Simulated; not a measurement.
# Charge state 0 of Sn_N in AlGaN2 (P3m1)

Aim: the structure, spin and electronic states of Sn_N in AlGaN2 (P3m1) with charge 0. The model is a cell of 32 host atoms with 1 N taken out and 1 Sn put in.

Calculated with an electronic-structure code; plane-wave PAW DFT, PBEsol; relaxation and single points of a defect supercell.

### Step 1. The structure

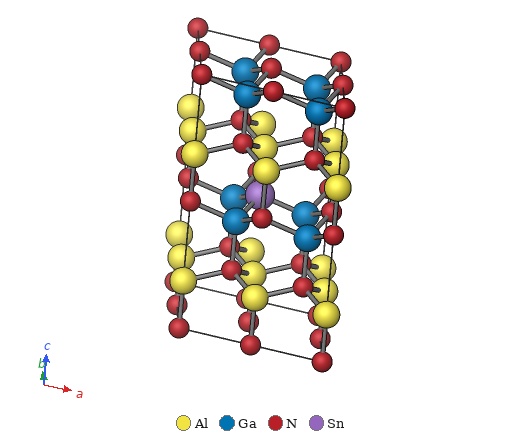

Start, viewed slightly off an axis; aluminium yellow, gallium blue, nitrogen red, tin purple. Bonds to atoms that aren't drawn are left out. Some periodic images of atoms are drawn too.

The cell holds 32 atoms: 8 Al, 8 Ga, 15 N and 1 Sn. Cell: a = 6.293 Å, b = 6.293 Å, c = 10.193 Å, α = 90.0°, β = 90.0°, γ = 120.0°. It derives from AlGaN2 (space group P3m1). Nearest the centre at fractional (0.500, 0.500, 0.314): Sn28 at 0.00 Å, Al25 at 1.90 Å, Ga10 at 1.93 Å, Ga26 at 1.93 Å, Ga2 at 1.93 Å, N15 at 3.07 Å, N31 at 3.07 Å, N7 at 3.07 Å.

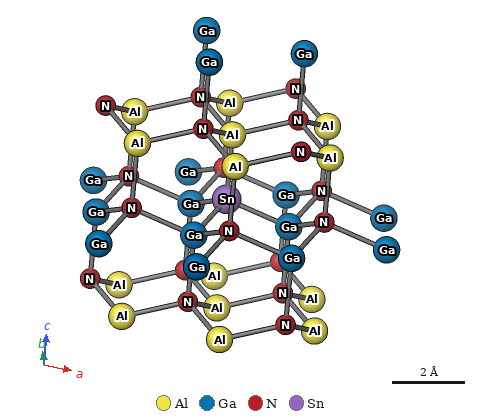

The atoms within 5 Å of the centre.

As a file:

```xyz
32
Lattice="6.2932 0.0000 0.0000 -3.1466 5.4501 0.0000 0.0000 0.0000 10.1928" Properties=species:S:1:pos:R:3 pbc="T T T"
Al    0.0000    0.0000    5.0940
Ga    1.5733    0.9083    2.5340
N     1.5733    0.9083    0.5735
N     0.0000    0.0000    3.1961
Al    0.0000    0.0000   10.1904
Ga    1.5733    0.9083    7.6304
N     1.5733    0.9083    5.6699
N     0.0000    0.0000    8.2925
Al   -1.5733    2.7250    5.0940
Ga    0.0000    3.6334    2.5340
N     0.0000    3.6334    0.5735
N    -1.5733    2.7250    3.1961
Al   -1.5733    2.7250   10.1904
Ga    0.0000    3.6334    7.6304
N     0.0000    3.6334    5.6699
N    -1.5733    2.7250    8.2925
Al    3.1466    0.0000    5.0940
Ga    4.7199    0.9083    2.5340
N     4.7199    0.9083    0.5735
N     3.1466    0.0000    3.1961
Al    3.1466    0.0000   10.1904
Ga    4.7199    0.9083    7.6304
N     4.7199    0.9083    5.6699
N     3.1466    0.0000    8.2925
Al    1.5733    2.7250    5.0940
Ga    3.1466    3.6334    2.5340
N     3.1466    3.6334    0.5735
Sn    1.5733    2.7250    3.1961
Al    1.5733    2.7250   10.1904
Ga    3.1466    3.6334    7.6304
N     3.1466    3.6334    5.6699
N     1.5733    2.7250    8.2925
```

The host's dielectric constants go in as inputs: (5.11, 5.11, 5.28) for the electrons alone, (9.10, 9.10, 10.27) with the ions, computed on the host (DFPT, PBEsol).

The cell's shortest repeat is 6.3 Å.

The total moment is held at 1 μB.

### Step 2. Relaxing the atoms, PBEsol

The atoms start from small random displacements, which break the site symmetry. Forces are taken on a 2×2×2 shifted mesh. The electron count is odd, so at least one spin is unpaired; this run locks the moment at 1 μB.

q0_M1.relax/input.yaml reads:

```yaml
crystal:
  lattice:
    - [3.14660603, 0.0, 0.0]
    - [-1.57330301, 2.72504075, 0.0]
    - [0.0, 0.0, 5.09640769]
  atoms:
    - { symbol: Al, position: [0.0, 0.0, 0.99952637] }
    - { symbol: Ga, position: [0.66666667, 0.33333333, 0.49720556] }
    - { symbol: "N", position: [0.66666667, 0.33333333, 0.11253639] }
    - { symbol: "N", position: [0.0, 0.0, 0.62713169] }
  supercell: [2, 2, 2]
  defects: [{ substitution: { at: 27, symbol: Sn } }]
basis:
  ecutwfc: 420
  xc_grid: 2
hamiltonian:
  xc: pbesol
  pseudopotentials: { kind: paw, paw: { folder: soft_1 }, xc_functional: pbe }
kpoints:
  mp_grid: { grid: [2, 2, 2], shift: [0.5, 0.5, 0.5] }
magnetization:
  spin_polarized: true
  initial_magnetization: 1
  spin_locking: { lock_magnetization: hard }
scf:
  occupations: { method: fixed }
  max_iter: 100
output:
  forces: true
  charged_corrections: { epsilon: [5.11, 5.11, 5.28], static_epsilon: [9.1, 9.1, 10.27] }
relax:
  f_tol: 0.01
  max_steps: 80
  random_displacement: { seed: 7562 }
checkpoint:
  write: "../q0_M1.relax.run"
  compress: false
  write_wavefunctions: true
  write_every: 100000
```

On the command line:

```
$ dft run input.yaml --threads 4 --pin off --max-ram 15073MiB --backend cpu --events-out ev --progress --plain --runs-dir out
```

Numbers of over 12 decimals in the logs are rounded to 6 here.

The program printed:

```text
[... repeated set-up lines and file paths are left out, and long positions are rounded to six places ...]
Engine: dft, x86_64-unknown-linux-gnu
Pseudopotentials: kind: paw
Pseudopotential: Al, paw, valence charge 3, recommended cutoff 420 eV (normal), soft_1/Al.paw
Pseudopotential: Ga, paw, valence charge 13, recommended cutoff 420 eV (normal), soft_1/Ga.paw
Pseudopotential: N, paw, valence charge 5, recommended cutoff 420 eV (normal), soft_1/N.paw
Pseudopotential: Sn, paw, valence charge 14, recommended cutoff 420 eV (normal), soft_1/Sn.paw
Functional definition: PBEsol
  exchange = pbesol_x
  correlation = pbesol_c
Crystal: 32 atoms, lattice volume = 349.598 Å³
Basis set: ecut = 420 eV, 6779 PW (Γ), exchange–correlation on 90×90×144 points (8 copies of the dense FFT grid, shifted against one another)
Bands: 141, of which v1, the nominal top of the filled ones, is band 109 counted from 1 (108 counted from 0)
Symmetry: 1 space group operations
k-points: 4 of 8 (time reversal used)
Non-local potential: Al, projectors of the file, l = 0: 2, l = 1: 2, l = 2: 1
Non-local potential: Ga, projectors of the file, l = 0: 2, l = 1: 2, l = 2: 3, l = 3: 1
Non-local potential: N, projectors of the file, l = 0: 2, l = 1: 2, l = 2: 1
Non-local potential: Sn, projectors of the file, l = 0: 2, l = 1: 2, l = 2: 2, l = 3: 1
PAW form: soft (Blöchl's): semilocal exchange-correlation on the pseudo side does not see the compensation charge
PAW frozen core: Al, regenerated for the run's functional, and the local potential with it (the file was generated under x = pbe(κ = 0.804, μ = 0.219515), c = pbe(β = 0.066725))
PAW frozen core: Ga, regenerated for the run's functional, and the local potential with it (the file was generated under x = pbe(κ = 0.804, μ = 0.219515), c = pbe(β = 0.066725))
PAW frozen core: N, regenerated for the run's functional, and the local potential with it (the file was generated under x = pbe(κ = 0.804, μ = 0.219515), c = pbe(β = 0.066725))
PAW frozen core: Sn, regenerated for the run's functional, and the local potential with it (the file was generated under x = pbe(κ = 0.804, μ = 0.219515), c = pbe(β = 0.066725))
PAW one-centre angular grid: Al, 110 points (default); XC on 64 Gauss nodes
PAW one-centre angular grid: Ga, 590 points (default); XC on 64 Gauss nodes
PAW one-centre angular grid: N, 110 points (default); XC on 64 Gauss nodes
PAW one-centre angular grid: Sn, 590 points (default); XC on 64 Gauss nodes
Initial density: superposition of atomic densities (chi_scale 0.1, normalization cell, long waves kept (reshape's long-wave potential 0.69 eV rms))
Starting moments: Σ|m| = 1 μB on 32 of 32 sites
Initial wavefunctions: pseudopotential atomic-orbital guess
Functional: x = pbesol(κ = 0.804, μ = 0.123457), c = pbesol(β = 0.046)
SCF iter   1: F=—  HF=-45797.258349 eV  |F-HF|=—  |Δ(HF+E_count)|=         —  Δρ=5.55e-2 (↑5.47e-2 ↓5.55e-2)  dr2=5.77e1  dr2_m=1.05e-1  M=1.000 μB ∫|m|=1.016 μB  β_m=0.30  ethr=3.10e-3  ⟨swp⟩=5.0  Hψ=3796  notcnv=0  defer=226
preconditioner: auto → Resta (q_TF=auto, 2.520 Å⁻¹)  ε∞=4.0  [insulator: Δε(μ)=0.223 eV  Ē_g=17.026 eV  n_scr=98 (ndim 8)  ℏωp=29.3 eV  f_vac=0.000  ε∞_Penn≈4.0]
spin=Collinear: Resta preconditioning applied to the charge; magnetization (m = ρ↑ − ρ↓) channel mixes plain (no charge-response kernel on spin).
SCF iter   2: F=—  HF=-45786.810698 eV  |F-HF|=—  |Δ(HF+E_count)|=    1.04e1  Δρ=3.35e-2 (↑3.24e-2 ↓3.35e-2)  dr2=1.64e1  dr2_m=6.36e-2  M=1.000 μB ∫|m|=1.039 μB  β_m=0.46  ethr=3.10e-3  ⟨swp⟩=3.0  Hψ=1826  notcnv=0  defer=235
SCF iter   3: F=—  HF=-45782.361021 eV  |F-HF|=—  |Δ(HF+E_count)|=    4.45e0  Δρ=1.39e-2 (↑1.39e-2 ↓1.38e-2)  dr2=2.82e0  dr2_m=4.34e-3  M=1.000 μB ∫|m|=1.034 μB  β_m=0.51  ethr=3.10e-3  ⟨swp⟩=3.2  Hψ=2127  notcnv=0  defer=219
SCF iter   4: F=—  HF=-45781.681340 eV  |F-HF|=—  |Δ(HF+E_count)|=   6.80e-1  Δρ=5.30e-3 (↑5.14e-3 ↓5.30e-3)  dr2=3.72e-1  dr2_m=2.17e-3  M=1.000 μB ∫|m|=1.049 μB  β_m=0.61  ethr=1.30e-3  ⟨swp⟩=2.1  Hψ=1220  notcnv=0  defer=239
SCF iter   5: F=—  HF=-45781.608498 eV  |F-HF|=—  |Δ(HF+E_count)|=   7.28e-2  Δρ=1.62e-3 (↑1.48e-3 ↓1.62e-3)  dr2=2.74e-2  dr2_m=7.91e-4  M=1.000 μB ∫|m|=1.054 μB  β_m=0.79  ethr=1.71e-4  ⟨swp⟩=3.1  Hψ=1471  notcnv=0  defer=244
SCF iter   6: F=—  HF=-45781.615260 eV  |F-HF|=—  |Δ(HF+E_count)|=   6.76e-3  Δρ=9.12e-4 (↑8.62e-4 ↓9.12e-4)  dr2=9.91e-3  dr2_m=3.07e-5  M=1.000 μB ∫|m|=1.051 μB  β_m=0.71  ethr=1.26e-5  ⟨swp⟩=2.9  Hψ=1973  notcnv=0  defer=244
SCF iter   7: F=—  HF=-45781.613337 eV  |F-HF|=—  |Δ(HF+E_count)|=   1.92e-3  Δρ=2.00e-4 (↑1.92e-4 ↓2.00e-4)  dr2=5.45e-4  dr2_m=1.35e-6  M=1.000 μB ∫|m|=1.050 μB  β_m=0.74  ethr=4.56e-6  ⟨swp⟩=2.1  Hψ=1759  notcnv=0  defer=244
SCF iter   8: F=—  HF=-45781.613324 eV  |F-HF|=—  |Δ(HF+E_count)|=   1.30e-5  Δρ=8.66e-5 (↑7.85e-5 ↓8.66e-5)  dr2=1.02e-4  dr2_m=4.85e-7  M=1.000 μB ∫|m|=1.050 μB  β_m=0.71  ethr=2.51e-7  ⟨swp⟩=2.0  Hψ=1821  notcnv=0  defer=243
SCF iter   9: F=—  HF=-45781.613327 eV  |F-HF|=—  |Δ(HF+E_count)|=   2.38e-6  Δρ=4.40e-5 (↑3.10e-5 ↓4.40e-5)  dr2=2.05e-5  dr2_m=6.23e-7  M=1.000 μB ∫|m|=1.050 μB  β_m=0.72  ethr=4.70e-8  ⟨swp⟩=2.0  Hψ=1724  notcnv=0  defer=243
SCF iter  10: F=—  HF=-45781.613328 eV  |F-HF|=—  |Δ(HF+E_count)|=   1.71e-6  Δρ=1.51e-5 (↑1.51e-5 ↓1.41e-5)  dr2=2.51e-6  dr2_m=1.79e-8  M=1.000 μB ∫|m|=1.050 μB  β_m=0.79  ethr=9.44e-9  ⟨swp⟩=2.0  Hψ=1276  notcnv=0  defer=244
SCF iter  11: F=—  HF=-45781.613329 eV  |F-HF|=—  |Δ(HF+E_count)|=   7.15e-7  Δρ=9.09e-6 (↑7.42e-6 ↓9.09e-6)  dr2=1.02e-6  dr2_m=7.57e-9  M=1.000 μB ∫|m|=1.050 μB  β_m=0.67  ethr=1.15e-9  ⟨swp⟩=3.0  Hψ=2856  notcnv=0
SCF iter  12: F=-45781.613329 eV  HF=-45781.613329 eV  |F-HF|=4.10e-8  |Δ(HF+E_count)|=   2.04e-7  Δρ=2.45e-6 (↑1.94e-6 ↓2.45e-6)  dr2=7.30e-8  dr2_m=8.11e-10  M=1.000 μB ∫|m|=1.050 μB  ethr=4.68e-10  ⟨swp⟩=3.0  Hψ=2841  notcnv=0
SCF 1 converged in 12 iterations: F = -45781.613329 eV  dr2 = 7.30e-8
  greatest PAW one-centre occupation: 0.997 electrons in one spin orbital (limit 2), on the Ga atom at site 1 (counted from 0), in its partial waves of l = 2
relax step   1: F+E_penalty+E_count = -45781.61332890 eV  Δ(F+E_penalty+E_count) = +0.000e0 eV  max|allowed force component| = 1.555e1 eV/Å  Δτ_max = 0.0000 Å  (12 SCF iters, dr2 threshold 2.50e-6 eV, accepted)
[... the SCF cycles and remarks between the steps are left out from here to the last step ...]
relax step   2: F+E_penalty+E_count = -45788.64528834 eV  Δ(F+E_penalty+E_count) = -7.032e0 eV  max|allowed force component| = 5.627e0 eV/Å  Δτ_max = 0.1948 Å  (8 SCF iters, dr2 threshold 1.00e-4 eV, accepted)
[...]
relax step   6: F+E_penalty+E_count = -45791.81598435 eV  Δ(F+E_penalty+E_count) = +5.648e-3 eV  max|allowed force component| = 5.009e-1 eV/Å  Δτ_max = 0.0782 Å  (6 SCF iters, dr2 threshold 8.27e-6 eV, rejected (line search))
relax step   7: F+E_penalty+E_count = -45791.84709654 eV  Δ(F+E_penalty+E_count) = -2.546e-2 eV  max|allowed force component| = 4.241e-2 eV/Å  Δτ_max = 0.0299 Å  (8 SCF iters, accepted)
relax step   8: F+E_penalty+E_count = -45791.84750376 eV  Δ(F+E_penalty+E_count) = -4.072e-4 eV  max|allowed force component| = 1.109e-2 eV/Å  Δτ_max = 0.0064 Å  (6 SCF iters, dr2 threshold 1.12e-7 eV, accepted)
SCF iter   1: F=—  HF=-45791.847549 eV  |F-HF|=—  |Δ(HF+E_count)|=         —  Δρ=4.18e-5 (↑3.99e-5 ↓4.18e-5)  dr2=1.66e-5  dr2_m=1.11e-7  M=1.000 μB ∫|m|=1.052 μB  β_m=0.30  ethr=6.55e-8  ⟨swp⟩=4.0  Hψ=2382  notcnv=0  defer=244
SCF iter   2: F=—  HF=-45791.847529 eV  |F-HF|=—  |Δ(HF+E_count)|=   2.09e-5  Δρ=2.80e-5 (↑2.67e-5 ↓2.80e-5)  dr2=7.00e-6  dr2_m=5.74e-8  M=1.000 μB ∫|m|=1.052 μB  β_m=0.55  ethr=7.64e-9  ⟨swp⟩=1.0  Hψ=1192  notcnv=0  defer=214
SCF iter   3: F=—  HF=-45791.847527 eV  |F-HF|=—  |Δ(HF+E_count)|=   1.94e-6  Δρ=5.53e-6 (↑5.53e-6 ↓5.53e-6)  dr2=3.19e-7  dr2_m=2.94e-9  M=1.000 μB ∫|m|=1.052 μB  β_m=0.57  ethr=3.23e-9  ⟨swp⟩=2.1  Hψ=1605  notcnv=0  defer=214
SCF iter   4: F=-45791.847527 eV  HF=-45791.847527 eV  |F-HF|=1.01e-8  |Δ(HF+E_count)|=   3.42e-8  Δρ=1.71e-6 (↑1.71e-6 ↓1.65e-6)  dr2=3.63e-8  dr2_m=1.97e-10  M=1.000 μB ∫|m|=1.052 μB  ethr=4.61e-11  ⟨swp⟩=4.0  Hψ=3267  notcnv=0
SCF 9 converged in 4 iterations: F = -45791.847527 eV  dr2 = 3.63e-8
relax step   9: F+E_penalty+E_count = -45791.84752654 eV  Δ(F+E_penalty+E_count) = -2.278e-5 eV  max|allowed force component| = 3.858e-3 eV/Å  Δτ_max = 0.0008 Å  (4 SCF iters, accepted)
NSCF: frozen V_eff on 4 k-points
the band table was solved once a step of the walk had ended and its energy, with any forces and stress, was formed, with the checks that follow a solve (5560 applications of the Hamiltonian). They found nothing against the state; [...]
SCF converged after 4 iterations
Magnetization: 1.0000 μB (109.0000 up, 108.0000 down)
Absolute magnetization: 1.0559 μB (∫|ρ↑−ρ↓|, with the PAW one-centre terms)
Spin contamination: 0.0015 ħ² per cell (⟨S²⟩ above its minimum at these occupations)
Per-site moments (μB) at R_I (Å): [(-0.000605407, 0.786409), (0.020383, 0.792196), (0.00818575, 0.774061), [... 29 left out ...]
Free energy (F): -45791.847527 eV
Harris-Foulkes:  -45791.847527 eV  (|F-HF|=1.01e-8)
Internal energy: -45791.847527 eV  (E = F + TS)
E sigma→0 (E₀):  -45791.847527 eV
Fermi energy:    11.620732 (↑ 11.847384, ↓ 11.311360) eV
--- Per-component energies (eV) ---
  E_band       = 58.161348
  E_kinetic    = 3244.887936
  E_local      = -16735.011061  (includes V_loc(G=0)·N_el)
  E_nonlocal   = 40.944014
  E_hartree    = 9699.385547
  E_xc         = -1835.472037
  E_vxc        = -1922.230448  (∫ρ·V_xc dr)
  E_paw        = -25448.963874  (= ΣΔE_a)
  E_vpaw       = -3969.213153  (= ΣTr[D̂ρ^β])
  E_aug_tail   = 0.011765  (compensation charges beyond the density's cutoff)
  E_ewald      = -14765.393084
  E_core_change = 7.763267  (= ΣΔE_core)
  E_smearing   = -0.000000  (= −TS)
  E_closure    = -0.000000  (closes the sum)
  Σ components = -45791.847527   (vs F -45791.847527, Δ=0.00e0)
--- Forces (eV/Å), atoms counted from 1 ---
  atom   1  Al    -0.00202572    -0.00018545     0.00103716
  atom   2  Ga     0.00050581    -0.00117149     0.00203910
  atom   3  N      0.00000993    -0.00248259    -0.00230850
  atom   4  N     -0.00051733     0.00125766    -0.00169011
  atom   5  Al     0.00179571    -0.00041852    -0.00206595
  atom   6  Ga    -0.00063508    -0.00132723     0.00245302
  atom   7  N      0.00003770     0.00164378    -0.00191994
  atom   8  N      0.00092814    -0.00039529     0.00258831
  atom   9  Al    -0.00032969    -0.00141775    -0.00031499
  atom  10  Ga    -0.00199218     0.00027945     0.00206063
  atom  11  N     -0.00164757     0.00118999    -0.00273528
  atom  12  N     -0.00007622     0.00054832    -0.00011764
  atom  13  Al     0.00096236     0.00206025    -0.00084986
  atom  14  Ga    -0.00062793     0.00039082     0.00385872
  atom  15  N      0.00091373    -0.00020321    -0.00172249
  atom  16  N      0.00029735     0.00019845     0.00098666
  atom  17  Al     0.00146867    -0.00001087    -0.00104563
  atom  18  Ga     0.00122978    -0.00109259     0.00260222
  atom  19  N      0.00020605    -0.00029041    -0.00136565
  atom  20  N     -0.00041663     0.00068209     0.00012910
  atom  21  Al    -0.00206647    -0.00182819    -0.00120380
  atom  22  Ga     0.00023546    -0.00007883     0.00011813
  atom  23  N      0.00050994    -0.00026784    -0.00094338
  atom  24  N     -0.00017672    -0.00050186     0.00176790
  atom  25  Al     0.00060800    -0.00037507     0.00013108
  atom  26  Ga     0.00193077    -0.00001031     0.00130894
  atom  27  N      0.00156425     0.00113099    -0.00212276
  atom  28  Sn    -0.00072114     0.00139331     0.00040217
  atom  29  Al    -0.00032778     0.00015585    -0.00194826
  atom  30  Ga     0.00050024     0.00093585     0.00187822
  atom  31  N     -0.00156324    -0.00036545    -0.00176788
  atom  32  N     -0.00060646     0.00044403     0.00078661
  max |Σ_I F_I| component: 1.12e-4 eV/Å
--- Band table (eV; the first three rows and the last of 8) ---
  k-point 0 ↑: bands = ["-9.3632", "-9.3617", "-9.2453", "-9.2119", [... 133 left out ...] "18.1258", "18.3152", "18.5516", "18.7013"]
  k-point 1 ↑: bands = ["-9.3632", "-9.3617", "-9.2453", "-9.2119", [... 133 left out ...] "18.1257", "18.3152", "18.5515", "18.7013"]
  [... further k-points left out ...]
--- Relaxed structure (9 steps of the walk, 8 accepted, 0 SCFs on fresh bases) ---
  F+E_penalty+E_count = -45791.84752654 eV   max|allowed force component| = 3.858e-3 eV/Å
  atoms:
    - { symbol: Al, position: [0.004082, -0.002149, 0.500194] }
    - { symbol: Ga, position: [0.318577, 0.135251, 0.226673] }
    - { symbol: N, position: [0.330953, 0.159640, 0.038710] }
    - { symbol: N, position: [0.002921, -0.001126, 0.311148] }
    - { symbol: Al, position: [-0.003005, 0.004874, 0.994546] }
    - { symbol: Ga, position: [0.326108, 0.149528, 0.759386] }
    - { symbol: N, position: [0.326422, 0.151711, 0.572698] }
    - { symbol: N, position: [-0.005030, 0.006930, 0.814451] }
    - { symbol: Al, position: [0.004030, 0.506692, 0.499569] }
    - { symbol: Ga, position: [0.319016, 0.682878, 0.227477] }
    - { symbol: N, position: [0.331365, 0.670533, 0.039235] }
    - { symbol: N, position: [0.003931, 0.505770, 0.311004] }
    - { symbol: Al, position: [-0.002625, 0.491683, 0.994733] }
    - { symbol: Ga, position: [0.326072, 0.675840, 0.759384] }
    - { symbol: N, position: [0.326422, 0.675499, 0.572783] }
    - { symbol: N, position: [-0.004775, 0.487638, 0.814566] }
    - { symbol: Al, position: [0.495226, -0.002098, 0.499581] }
    - { symbol: Ga, position: [0.833660, 0.168231, 0.252302] }
    - { symbol: N, position: [0.834678, 0.167224, 0.059526] }
    - { symbol: N, position: [0.496116, -0.002065, 0.311011] }
    - { symbol: Al, position: [0.510228, 0.004521, 0.994727] }
    - { symbol: Ga, position: [0.834752, 0.167168, 0.738465] }
    - { symbol: N, position: [0.834361, 0.167561, 0.548861] }
    - { symbol: N, position: [0.514279, 0.006690, 0.814560] }
    - { symbol: Al, position: [0.501040, 0.500891, 0.575903] }
    - { symbol: Ga, position: [0.866492, 0.683216, 0.226696] }
    - { symbol: N, position: [0.842236, 0.670929, 0.038721] }
    - { symbol: Sn, position: [0.502037, 0.499663, 0.345670] }
    - { symbol: Al, position: [0.501639, 0.500247, 0.996521] }
    - { symbol: Ga, position: [0.852388, 0.675802, 0.759380] }
    - { symbol: N, position: [0.850206, 0.675490, 0.572687] }
    - { symbol: N, position: [0.501550, 0.500361, 0.803039] }
```

The job ended after 68 s (4 threads of Intel Xeon Platinum 8375C at 2.90GHz (Ice Lake), shared host; peak memory 1.5 GiB).

(Continued in part 2 of 3.)

[Logs are printed without paths, hosts, clocks, repeated set-up lines and the standing remarks that a program may print on its own settings, such as how far it seeks lower states.]

[Hosts, paths, dates, database ids (printed as entryN), source tags and the programs' standing remarks are cut or masked in the printed files.]

[A defect's name tells the site on which it was built; relaxed atoms can leave that site.]

[For some hosts the program warned that the k-mesh of the response run may be too coarse for force constants and the static dielectric constant; such warnings are not shown here.]
